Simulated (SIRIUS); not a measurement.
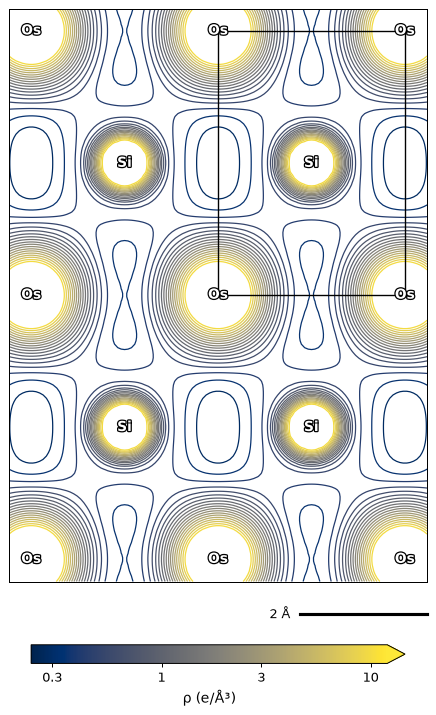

The picture shows: SiOs. Total electron density on the (110) plane of the conventional cell.

Space group Pm-3m; a structure from a database of computed crystals, not necessarily the ambient phase.

Level of theory: Kohn-Sham DFT of a periodic cell, PBEsol, all-electron FP-LAPW (SIRIUS 7.12.0).

The calculation treats all electrons.

Input

```
{
  "control": {
    "processing_unit": "cpu",
    "std_evp_solver_name": "lapack",
    "gen_evp_solver_name": "lapack",
    "verbosity": 2,
    "print_forces": true,
    "ortho_rf": true,
    "use_second_variation": true,
    "rmt_max": 3.0,
    "num_bands_to_print": 24,
    "save_wf": true
  },
  "parameters": {
    "electronic_structure_method": "full_potential_lapwlo",
    "xc_functionals": ["XC_GGA_X_PBE_SOL", "XC_GGA_C_PBE_SOL"],
    "core_relativity": "dirac",
    "valence_relativity": "iora",
    "num_fv_states": 30,
    "smearing": "fermi_dirac",
    "smearing_width": 0.0018374661,
    "pw_cutoff": 20,
    "gk_cutoff": 3.71,
    "lmax_apw": 11,
    "lmax_rho": 8,
    "lmax_pot": 8,
    "num_mag_dims": 0,
    "auto_rmt": 0,
    "ngridk": [9, 9, 9],
    "shiftk": [0, 0, 0],
    "num_dft_iter": 80,
    "energy_tol": 1e-07,
    "density_tol": 1e-05,
    "use_symmetry": true
  },
  "settings": {"tol_ne": 1e-10},
  "iterative_solver": {"type": "exact"},
  "mixer": {"type": "anderson", "beta": 0.5, "max_history": 8},
  "unit_cell": {
    "lattice_vectors": [[5.5516166219, 0.0, 0.0], [0.0, 5.5516166219, 0.0], [0.0, 0.0, 5.5516166219]],
    "atom_types": ["Os", "Si"],
    "atom_files": {"Os": "Os.json", "Si": "Si.json"},
    "atoms": {"Os": [[0.0, 0.0, 0.0]], "Si": [[0.5, 0.5, 0.5]]}
  }
}
```

Launched as:

```sh
OMP_NUM_THREADS=1 sirius.scf --input=sirius_start.json --output=start.json
OMP_NUM_THREADS=1 sirius.scf --input=sirius.json --output=output.json --task=1
```

Below, planes, directions and counts refer to the conventional cell (a = 2.94 Å, b = 2.94 Å, c = 2.94 Å, α = 90.00°, β = 90.00°, γ = 90.00°).

### Read the bonding off the picture.

- The section cuts through Os and Si sites.
- Si–Os (2.54 Å): ρ at the midpoint is about 0.5 e/Å³.
- Between the atoms the lowest density in this plane is 0.24 e/Å³.

Cost: the PBEsol single point behind this (2 atoms in its input) took 54 s (wall time) on one thread of Arm Neoverse V2. The host was shared with other jobs.
